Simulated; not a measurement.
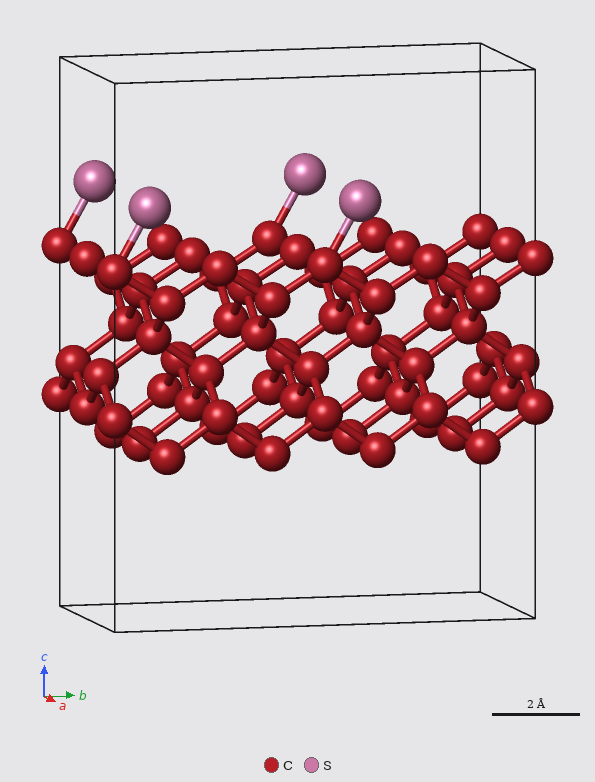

The input geometry (ball-and-stick view of the 1 × 2 repeat of the cell, with the vacuum cut short, seen slightly off an axis). An atom can appear more than once, as a periodic image. Near neighbours in the periodic cell (some may lie outside the picture): C has 2 C at 1.48 to 1.55 Å; C has 4 C at 1.48 to 1.57 Å; C has 2 C at 1.48 Å and 1 S at 1.70 Å; S has 1 C at 1.70 Å.

## Run report: C$_{24}$S, geometry relaxation (part 1 of 4)

C$_{24}$S (slab, 25 atoms in the cell), computed with DFT PBE, scalar-relativistic, plane waves, PAW, PAW set soft_1, spin-polarised.

The structure derives from an entry of the Crystallography Open Database. The input holds or restrains some coordinates. Forces given for the steps count only the free coordinates. Figures and captions count atoms from 1; the log counts them from 0 in places.

## The program's output
```
Engine: dft, aarch64-unknown-linux-gnu
Pseudopotentials: kind: paw
Pseudopotential: C, paw, valence charge 4, recommended cutoff 420 eV (normal), [file]
Pseudopotential: S, paw, valence charge 6, recommended cutoff 420 eV (normal), [file]
Functional definition: PBE
  parameter kappa = 0.804
  parameter beta = 0.06672455060314922
  exchange = pbe_x(kappa = kappa, mu = beta*pi^2/3)
  correlation = pbe_c(beta = beta)
Crystal: 25 atoms, lattice volume = 507.062 Å³
Basis set: ecut = 420 eV, 9935 PW (Γ), exchange–correlation on 72×72×270 points (8 copies of the dense FFT grid, shifted against one another)
Bands: 77, of which v1, the nominal top of the filled ones, is band 51 counted from 1 (50 counted from 0)
Symmetry: 2 space group operations
k-points: 9 of 25 (time reversal used)
Non-local potential: C, projectors of the file, l = 0: 2, l = 1: 2, l = 2: 1
Non-local potential: S, projectors of the file, l = 0: 2, l = 1: 2, l = 2: 1
PAW form: soft (Blöchl's): semilocal exchange-correlation on the pseudo side does not see the compensation charge
PAW one-centre angular grid: C, 110 points (default); XC on 64 Gauss nodes
PAW one-centre angular grid: S, 110 points (default); XC on 64 Gauss nodes
Initial density: superposition of atomic densities (neutral atoms: chi_scale 0, normalization atom)
Starting moments: Σ|m| = 2 μB on 1 of 25 sites
Initial wavefunctions: pseudopotential atomic-orbital guess
Functional: x = pbe(κ = 0.804, μ = 0.2195149727645171), c = pbe(β = 0.06672455060314922)
SCF iter   1: F=—  HF=-6902.978214 eV  |F-HF|=—  |Δ(HF+E_count)|=         —  Δρ=4.14e-2 (↑4.14e-2 ↓3.57e-2)  dr2=4.46e1  dr2_m=5.45e-1  M=0.173 μB ∫|m|=0.684 μB  β_m=0.30  ethr=3.10e-3  p=-0.000 e·Å  D=-1.17e-6 V/Å  ΔV_dip=0.00 eV  dr2_dipole=9.38e0  V_vac-E_F(+/−)=8.05/8.05 eV  ⟨swp⟩=8.1  Hψ=7568  notcnv=0  defer=163
efield: sawtooth ramp at fractional position 0.8285 (placed from the atoms, in the widest stretch of the axis that holds none; the zero of the levels goes with the place), width 0.0400; the density the first Hamiltonian is built on has a dipole p = -0.000 e·Å; the dipole correction subtracts the counter field D = -1.17e-6 V/Å, which shifts the + side's vacuum level by +0.00 eV against the − side's; the planar-averaged density in the ramp window peaks in size at 9.6e-7 e/Å³
preconditioner: auto → Resta (q_TF=auto, 2.088 Å⁻¹)  ε∞=2.3  [insulator: Δε(μ)=0.050 eV  Ē_g=14.497 eV  σ=0.050 eV  W_gap=0.52  n_scr=84 (ndim 8)  ℏωp=16.7 eV  f_vac=0.576  D(μ)=4.77/eV (n_scr^D=20)  ε∞_Penn≈2.3  vacuum switching on, ρ_ref=1.5e-2 e/Å³]
spin=Collinear: Resta preconditioning applied to the charge; magnetization (m = ρ↑ − ρ↓) channel mixes plain (no charge-response kernel on spin).
SCF iter   2: F=—  HF=-6910.508093 eV  |F-HF|=—  |Δ(HF+E_count)|=    7.53e0  Δρ=4.71e-2 (↑4.14e-2 ↓4.71e-2)  dr2=3.96e2  dr2_m=3.91e-1  M=0.049 μB ∫|m|=0.230 μB  β_m=0.30  ethr=3.10e-3  p=1.037 e·Å  D=3.70e-1 V/Å  ΔV_dip=-7.35 eV  dr2_dipole=1.64e2  V_vac-E_F(+/−)=2.08/9.43 eV  ⟨swp⟩=4.9  Hψ=3167  notcnv=0  defer=347  κ⁻¹=1.0e0(r=1)
preconditioner: auto → LDOS  [metal: Δε(μ)=0.001 eV  Ē_g=14.361 eV  σ=0.050 eV  W_gap=0.02  n_scr=84 (ndim 8)  ℏωp=16.7 eV  f_vac=0.577  D(μ)=12.87/eV (n_scr^D=84)]
spin=Collinear: LDOS preconditioning applied to the charge; magnetization (m = ρ↑ − ρ↓) channel mixes plain (no charge-response kernel on spin).
SCF iter   3: F=—  HF=-6896.989674 eV  |F-HF|=—  |Δ(HF+E_count)|=    1.35e1  Δρ=2.22e-2 (↑2.22e-2 ↓2.21e-2)  dr2=8.32e0  dr2_m=7.37e-2  M=0.739 μB ∫|m|=0.846 μB  β_m=0.30  ethr=3.10e-3  p=0.349 e·Å  D=1.25e-1 V/Å  ΔV_dip=-2.48 eV  dr2_dipole=2.57e-1  V_vac-E_F(+/−)=5.83/8.30 eV  ⟨swp⟩=3.5  Hψ=2455  notcnv=0  defer=342  κ⁻¹=4.3e-3(r=2)
SCF iter   4: F=—  HF=-6895.565066 eV  |F-HF|=—  |Δ(HF+E_count)|=    1.42e0  Δρ=1.33e-2 (↑1.23e-2 ↓1.33e-2)  dr2=2.99e0  dr2_m=4.67e-2  M=0.751 μB ∫|m|=0.801 μB  β_m=0.30  ethr=3.10e-3  p=0.362 e·Å  D=1.29e-1 V/Å  ΔV_dip=-2.57 eV  dr2_dipole=2.67e-1  V_vac-E_F(+/−)=5.44/8.01 eV  ⟨swp⟩=3.4  Hψ=2637  notcnv=0  defer=329  κ⁻¹=8.7e-4(r=3)
SCF iter   5: F=—  HF=-6895.110716 eV  |F-HF|=—  |Δ(HF+E_count)|=   4.54e-1  Δρ=6.00e-3 (↑5.70e-3 ↓6.00e-3)  dr2=1.59e0  dr2_m=2.76e-2  M=0.855 μB ∫|m|=0.907 μB  β_m=0.30  ethr=2.93e-3  p=0.306 e·Å  D=1.09e-1 V/Å  ΔV_dip=-2.17 eV  dr2_dipole=4.76e-1  V_vac-E_F(+/−)=5.44/7.61 eV  ⟨swp⟩=2.9  Hψ=1731  notcnv=0  defer=329  κ⁻¹=1.1e-4(r=4)
SCF iter   6: F=—  HF=-6895.115144 eV  |F-HF|=—  |Δ(HF+E_count)|=   4.43e-3  Δρ=4.62e-3 (↑3.39e-3 ↓4.62e-3)  dr2=1.70e0  dr2_m=1.99e-2  M=0.814 μB ∫|m|=0.860 μB  β_m=0.30  ethr=1.56e-3  p=0.376 e·Å  D=1.34e-1 V/Å  ΔV_dip=-2.67 eV  dr2_dipole=6.99e-1  V_vac-E_F(+/−)=5.03/7.69 eV  ⟨swp⟩=2.2  Hψ=1679  notcnv=0  defer=322  κ⁻¹=3.7e-5(r=5)
SCF iter   7: F=—  HF=-6895.076793 eV  |F-HF|=—  |Δ(HF+E_count)|=   3.84e-2  Δρ=2.10e-3 (↑1.96e-3 ↓2.10e-3)  dr2=6.43e-2  dr2_m=1.18e-2  M=0.882 μB ∫|m|=0.929 μB  β_m=1.20  ethr=1.56e-3  p=0.336 e·Å  D=1.20e-1 V/Å  ΔV_dip=-2.38 eV  dr2_dipole=6.41e-3  V_vac-E_F(+/−)=5.17/7.56 eV  ⟨swp⟩=1.0  Hψ=1064  notcnv=0  defer=322
Mixer restart at iter 7: flushing history
spin-set hold released at iteration 7 (site moments contracting): the magnetisation degrees of freedom join the quasi-Newton model from the next iteration; the mixer history was flushed
SCF iter   8: F=—  HF=-6895.093736 eV  |F-HF|=—  |Δ(HF+E_count)|=   1.69e-2  Δρ=1.84e-3 (↑1.29e-3 ↓1.84e-3)  dr2=3.08e-2  dr2_m=7.26e-3  M=1.023 μB ∫|m|=1.095 μB  β_m=0.55  ethr=6.30e-5  p=0.336 e·Å  D=1.20e-1 V/Å  ΔV_dip=-2.38 eV  dr2_dipole=1.27e-3  V_vac-E_F(+/−)=5.16/7.54 eV  ⟨swp⟩=2.2  Hψ=2243  notcnv=0  defer=324
density mixer auto → msr1: a metal under ldos (density of states about μ 1.09 of a free-electron gas's, 84 screened modes)
SCF iter   9: F=—  HF=-6895.110809 eV  |F-HF|=—  |Δ(HF+E_count)|=   1.71e-2  Δρ=1.99e-3 (↑1.08e-3 ↓1.99e-3)  dr2=2.63e-2  dr2_m=8.85e-3  M=1.188 μB ∫|m|=1.319 μB  β_m=0.77  ethr=3.02e-5  p=0.336 e·Å  D=1.20e-1 V/Å  ΔV_dip=-2.38 eV  dr2_dipole=2.80e-4  V_vac-E_F(+/−)=5.13/7.51 eV  ⟨swp⟩=2.3  Hψ=1997  notcnv=0  defer=327
SCF iter  10: F=—  HF=-6895.121582 eV  |F-HF|=—  |Δ(HF+E_count)|=   1.08e-2  Δρ=1.88e-3 (↑1.05e-3 ↓1.88e-3)  dr2=2.36e-2  dr2_m=8.23e-3  M=1.308 μB ∫|m|=1.509 μB  β_m=0.62  ethr=2.57e-5  p=0.336 e·Å  D=1.20e-1 V/Å  ΔV_dip=-2.39 eV  dr2_dipole=5.85e-4  V_vac-E_F(+/−)=5.11/7.49 eV  ⟨swp⟩=2.1  Hψ=1424  notcnv=0  defer=327
SCF iter  11: F=—  HF=-6895.138685 eV  |F-HF|=—  |Δ(HF+E_count)|=   1.71e-2  Δρ=1.62e-3 (↑7.31e-4 ↓1.62e-3)  dr2=1.71e-2  dr2_m=5.61e-3  M=1.500 μB ∫|m|=1.886 μB  β_m=0.57  ethr=2.31e-5  p=0.340 e·Å  D=1.21e-1 V/Å  ΔV_dip=-2.41 eV  dr2_dipole=8.41e-5  V_vac-E_F(+/−)=5.07/7.48 eV  ⟨swp⟩=2.7  Hψ=1964  notcnv=0  defer=327
SCF iter  12: F=—  HF=-6895.154515 eV  |F-HF|=—  |Δ(HF+E_count)|=   1.58e-2  Δρ=1.09e-3 (↑1.09e-3 ↓1.01e-3)  dr2=7.07e-3  dr2_m=4.15e-3  M=1.694 μB ∫|m|=2.382 μB  β_m=0.97  ethr=1.68e-5  p=0.344 e·Å  D=1.23e-1 V/Å  ΔV_dip=-2.44 eV  dr2_dipole=6.59e-5  V_vac-E_F(+/−)=5.03/7.47 eV  ⟨swp⟩=2.6  Hψ=2209  notcnv=0  defer=327
SCF iter  13: F=—  HF=-6895.165796 eV  |F-HF|=—  |Δ(HF+E_count)|=   1.13e-2  Δρ=9.30e-4 (↑9.30e-4 ↓9.24e-4)  dr2=2.25e-3  dr2_m=3.80e-3  M=1.774 μB ∫|m|=2.711 μB  β_m=0.99  ethr=6.93e-6  p=0.341 e·Å  D=1.22e-1 V/Å  ΔV_dip=-2.42 eV  dr2_dipole=4.55e-4  V_vac-E_F(+/−)=5.02/7.44 eV  ⟨swp⟩=2.9  Hψ=2312  notcnv=0  defer=324
SCF iter  14: F=—  HF=-6895.174087 eV  |F-HF|=—  |Δ(HF+E_count)|=   8.29e-3  Δρ=9.17e-4 (↑9.17e-4 ↓8.57e-4)  dr2=7.64e-3  dr2_m=3.25e-3  M=1.763 μB ∫|m|=2.871 μB  β_m=0.60  ethr=2.21e-6  p=0.338 e·Å  D=1.20e-1 V/Å  ΔV_dip=-2.39 eV  dr2_dipole=2.14e-3  V_vac-E_F(+/−)=5.02/7.42 eV  ⟨swp⟩=3.8  Hψ=2912  notcnv=0  defer=318
SCF iter  15: F=—  HF=-6895.183918 eV  |F-HF|=—  |Δ(HF+E_count)|=   9.83e-3  Δρ=9.43e-4 (↑9.43e-4 ↓7.70e-4)  dr2=1.44e-2  dr2_m=2.88e-3  M=1.767 μB ∫|m|=3.133 μB  β_m=0.81  ethr=2.21e-6  p=0.333 e·Å  D=1.19e-1 V/Å  ΔV_dip=-2.36 eV  dr2_dipole=5.21e-3  V_vac-E_F(+/−)=5.02/7.38 eV  ⟨swp⟩=3.3  Hψ=2538  notcnv=0  defer=318
SCF iter  16: F=—  HF=-6895.195201 eV  |F-HF|=—  |Δ(HF+E_count)|=   1.13e-2  Δρ=1.40e-3 (↑1.40e-3 ↓5.82e-4)  dr2=5.31e-2  dr2_m=3.32e-3  M=1.826 μB ∫|m|=3.605 μB  β_m=1.00  ethr=2.21e-6  p=0.326 e·Å  D=1.16e-1 V/Å  ΔV_dip=-2.31 eV  dr2_dipole=2.01e-2  V_vac-E_F(+/−)=5.01/7.32 eV  ⟨swp⟩=3.1  Hψ=2900  notcnv=0  defer=318  recentre
SCF iter  17: F=—  HF=-6895.186626 eV  |F-HF|=—  |Δ(HF+E_count)|=   8.57e-3  Δρ=1.12e-3 (↑1.12e-3 ↓5.68e-4)  dr2=1.47e-2  dr2_m=2.69e-3  M=1.790 μB ∫|m|=3.236 μB  β_m=0.13  ethr=2.21e-6  p=0.331 e·Å  D=1.18e-1 V/Å  ΔV_dip=-2.35 eV  dr2_dipole=4.21e-3  V_vac-E_F(+/−)=5.02/7.37 eV  ⟨swp⟩=3.6  Hψ=3053  notcnv=0  defer=318
SCF iter  18: F=—  HF=-6895.191288 eV  |F-HF|=—  |Δ(HF+E_count)|=   4.66e-3  Δρ=1.23e-3 (↑1.23e-3 ↓5.06e-4)  dr2=2.75e-2  dr2_m=2.53e-3  M=1.778 μB ∫|m|=3.372 μB  β_m=0.19  ethr=2.21e-6  p=0.329 e·Å  D=1.17e-1 V/Å  ΔV_dip=-2.33 eV  dr2_dipole=9.14e-3  V_vac-E_F(+/−)=5.01/7.34 eV  ⟨swp⟩=2.8  Hψ=2154  notcnv=0  defer=319
SCF iter  19: F=—  HF=-6895.201072 eV  |F-HF|=—  |Δ(HF+E_count)|=   9.78e-3  Δρ=1.55e-3 (↑1.55e-3 ↓7.32e-4)  dr2=7.48e-2  dr2_m=2.26e-3  M=1.770 μB ∫|m|=3.734 μB  β_m=0.14  ethr=2.21e-6  p=0.321 e·Å  D=1.15e-1 V/Å  ΔV_dip=-2.28 eV  dr2_dipole=2.52e-2  V_vac-E_F(+/−)=5.00/7.28 eV  ⟨swp⟩=3.2  Hψ=2779  notcnv=0  defer=319  recentre
SCF iter  20: F=—  HF=-6895.200405 eV  |F-HF|=—  |Δ(HF+E_count)|=   6.66e-4  Δρ=1.46e-3 (↑1.46e-3 ↓6.62e-4)  dr2=6.23e-2  dr2_m=2.16e-3  M=1.780 μB ∫|m|=3.725 μB  β_m=0.69  ethr=2.21e-6  p=0.321 e·Å  D=1.14e-1 V/Å  ΔV_dip=-2.27 eV  dr2_dipole=2.08e-2  V_vac-E_F(+/−)=5.00/7.28 eV  ⟨swp⟩=1.9  Hψ=1358  notcnv=0  defer=319
SCF iter  21: F=—  HF=-6895.192855 eV  |F-HF|=—  |Δ(HF+E_count)|=   7.55e-3  Δρ=1.48e-3 (↑1.34e-3 ↓1.48e-3)  dr2=6.29e-2  dr2_m=4.93e-3  M=1.798 μB ∫|m|=4.409 μB  β_m=0.83  ethr=2.21e-6  p=0.296 e·Å  D=1.05e-1 V/Å  ΔV_dip=-2.10 eV  dr2_dipole=2.06e-2  V_vac-E_F(+/−)=5.00/7.10 eV  ⟨swp⟩=3.9  Hψ=3122  notcnv=0  defer=319
SCF iter  22: F=—  HF=-6895.197035 eV  |F-HF|=—  |Δ(HF+E_count)|=   4.18e-3  Δρ=5.28e-4 (↑5.28e-4 ↓4.66e-4)  dr2=1.11e-3  dr2_m=1.01e-3  M=1.778 μB ∫|m|=3.625 μB  β_m=0.85  ethr=2.21e-6  p=0.311 e·Å  D=1.11e-1 V/Å  ΔV_dip=-2.21 eV  dr2_dipole=7.51e-5  V_vac-E_F(+/−)=5.02/7.23 eV  ⟨swp⟩=4.1  Hψ=3551  notcnv=0  defer=328
SCF iter  23: F=—  HF=-6895.202573 eV  |F-HF|=—  |Δ(HF+E_count)|=   5.54e-3  Δρ=6.06e-4 (↑6.06e-4 ↓2.63e-4)  dr2=4.76e-3  dr2_m=7.24e-4  M=1.795 μB ∫|m|=4.009 μB  β_m=0.92  ethr=1.09e-6  p=0.302 e·Å  D=1.08e-1 V/Å  ΔV_dip=-2.14 eV  dr2_dipole=1.58e-3  V_vac-E_F(+/−)=5.02/7.16 eV  ⟨swp⟩=3.6  Hψ=2781  notcnv=0  defer=328  recentre
SCF iter  24: F=—  HF=-6895.204618 eV  |F-HF|=—  |Δ(HF+E_count)|=   2.05e-3  Δρ=3.64e-4 (↑3.64e-4 ↓2.68e-4)  dr2=1.27e-3  dr2_m=3.42e-4  M=1.802 μB ∫|m|=4.224 μB  β_m=0.96  ethr=1.09e-6  p=0.294 e·Å  D=1.05e-1 V/Å  ΔV_dip=-2.08 eV  dr2_dipole=1.77e-4  V_vac-E_F(+/−)=5.02/7.10 eV  ⟨swp⟩=3.5  Hψ=2640  notcnv=0  defer=328
SCF iter  25: F=—  HF=-6895.205852 eV  |F-HF|=—  |Δ(HF+E_count)|=   1.23e-3  Δρ=3.19e-4 (↑3.19e-4 ↓1.89e-4)  dr2=1.08e-3  dr2_m=2.25e-4  M=1.813 μB ∫|m|=4.296 μB  β_m=0.98  ethr=1.09e-6  p=0.292 e·Å  D=1.04e-1 V/Å  ΔV_dip=-2.07 eV  dr2_dipole=1.24e-4  V_vac-E_F(+/−)=5.01/7.08 eV  ⟨swp⟩=3.1  Hψ=2267  notcnv=0  defer=331
SCF iter  26: F=—  HF=-6895.206054 eV  |F-HF|=—  |Δ(HF+E_count)|=   2.02e-4  Δρ=2.09e-4 (↑1.74e-4 ↓2.09e-4)  dr2=1.67e-4  dr2_m=1.46e-4  M=1.809 μB ∫|m|=4.269 μB  β_m=0.99  ethr=1.06e-6  p=0.293 e·Å  D=1.05e-1 V/Å  ΔV_dip=-2.08 eV  dr2_dipole=9.60e-6  V_vac-E_F(+/−)=5.01/7.09 eV  ⟨swp⟩=2.2  Hψ=1802  notcnv=0  defer=326
SCF iter  27: F=—  HF=-6895.206552 eV  |F-HF|=—  |Δ(HF+E_count)|=   4.98e-4  Δρ=1.83e-4 (↑1.64e-4 ↓1.83e-4)  dr2=2.37e-4  dr2_m=1.17e-4  M=1.817 μB ∫|m|=4.309 μB  β_m=1.00  ethr=1.64e-7  p=0.293 e·Å  D=1.04e-1 V/Å  ΔV_dip=-2.08 eV  dr2_dipole=4.06e-5  V_vac-E_F(+/−)=5.01/7.09 eV  ⟨swp⟩=3.4  Hψ=2540  notcnv=0  defer=326
SCF iter  28: F=—  HF=-6895.207214 eV  |F-HF|=—  |Δ(HF+E_count)|=   6.62e-4  Δρ=2.05e-4 (↑1.22e-4 ↓2.05e-4)  dr2=2.73e-4  dr2_m=1.01e-4  M=1.838 μB ∫|m|=4.412 μB  β_m=1.00  ethr=1.64e-7  p=0.290 e·Å  D=1.04e-1 V/Å  ΔV_dip=-2.06 eV  dr2_dipole=5.50e-5  V_vac-E_F(+/−)=5.01/7.07 eV  ⟨swp⟩=3.4  Hψ=2716  notcnv=0  defer=326
SCF iter  29: F=—  HF=-6895.207544 eV  |F-HF|=—  |Δ(HF+E_count)|=   3.30e-4  Δρ=1.57e-4 (↑9.26e-5 ↓1.57e-4)  dr2=2.32e-4  dr2_m=5.66e-5  M=1.855 μB ∫|m|=4.450 μB  β_m=1.00  ethr=1.64e-7  p=0.289 e·Å  D=1.03e-1 V/Å  ΔV_dip=-2.05 eV  dr2_dipole=4.15e-5  V_vac-E_F(+/−)=5.01/7.05 eV  ⟨swp⟩=3.6  Hψ=2869  notcnv=0  defer=326
SCF iter  30: F=—  HF=-6895.207550 eV  |F-HF|=—  |Δ(HF+E_count)|=   5.64e-6  Δρ=8.78e-5 (↑8.78e-5 ↓8.02e-5)  dr2=5.63e-5  dr2_m=2.36e-5  M=1.858 μB ∫|m|=4.384 μB  β_m=0.92  ethr=1.64e-7  p=0.290 e·Å  D=1.03e-1 V/Å  ΔV_dip=-2.06 eV  dr2_dipole=6.04e-7  V_vac-E_F(+/−)=5.01/7.07 eV  ⟨swp⟩=3.6  Hψ=2701  notcnv=0  defer=326
SCF iter  31: F=—  HF=-6895.207674 eV  |F-HF|=—  |Δ(HF+E_count)|=   1.25e-4  Δρ=6.40e-5 (↑4.10e-5 ↓6.40e-5)  dr2=4.91e-5  dr2_m=7.10e-6  M=1.873 μB ∫|m|=4.481 μB  β_m=0.81  ethr=5.52e-8  p=0.287 e·Å  D=1.02e-1 V/Å  ΔV_dip=-2.03 eV  dr2_dipole=6.72e-6  V_vac-E_F(+/−)=5.01/7.04 eV  ⟨swp⟩=3.8  Hψ=2880  notcnv=0  defer=326
SCF iter  32: F=—  HF=-6895.207691 eV  |F-HF|=—  |Δ(HF+E_count)|=   1.66e-5  Δρ=2.37e-5 (↑1.81e-5 ↓2.37e-5)  dr2=1.58e-5  dr2_m=9.16e-7  M=1.873 μB ∫|m|=4.466 μB  β_m=0.79  ethr=4.82e-8  p=0.287 e·Å  D=1.03e-1 V/Å  ΔV_dip=-2.04 eV  dr2_dipole=3.44e-6  V_vac-E_F(+/−)=5.01/7.05 eV  ⟨swp⟩=2.8  Hψ=1888  notcnv=0  defer=326
SCF iter  33: F=-6895.207691 eV  HF=-6895.207693 eV  |F-HF|=1.70e-6  |Δ(HF+E_count)|=   1.85e-6  Δρ=1.05e-5 (↑9.81e-6 ↓1.05e-5)  dr2=2.77e-6  dr2_m=1.88e-7  M=1.873 μB ∫|m|=4.461 μB  ethr=1.53e-8  p=0.287 e·Å  D=1.03e-1 V/Å  ΔV_dip=-2.04 eV  dr2_dipole=1.61e-7  V_vac-E_F(+/−)=5.01/7.05 eV  ⟨swp⟩=33.1  Hψ=13567  notcnv=0
SCF 1 converged in 33 iterations: F = -6895.207691 eV  dr2 = 2.77e-6
  greatest PAW one-centre occupation: 0.879 electrons in one spin orbital (limit 2), on the S atom at site 24 (counted from 0), in its partial waves of l = 0
relax step   1: F+E_penalty+E_count = -6895.20769116 eV  Δ(F+E_penalty+E_count) = +0.000e0 eV  max|allowed force component| = 1.757e0 eV/Å  Δτ_max = 0.0000 Å  (33 SCF iters, dr2 threshold 1.56e-5 eV, accepted)
Initial density: handed on by an earlier stage of this run
Starting moments: Σ|m| = 2 μB on 1 of 25 sites; this step starts from the density that it was given
Initial wavefunctions: those handed on with the density
iter 1 solved again at ethr=1.80e-5 eV; its pass at ethr=3.10e-3 eV (dr2=1.84e-2 eV) is discarded
```

Time and hardware: the PBE relaxation behind this (25 atoms in its input) took 8.4 min of wall time on 2 threads of Arm Neoverse N1, with a peak memory of 1.1 GiB. The command was `dft run input.yaml --threads 2 --pin off --max-ram 6144MiB --backend cpu --events-out ev --progress --plain --runs-dir out`. The host was shared, so the time is rough. The program was a development build.
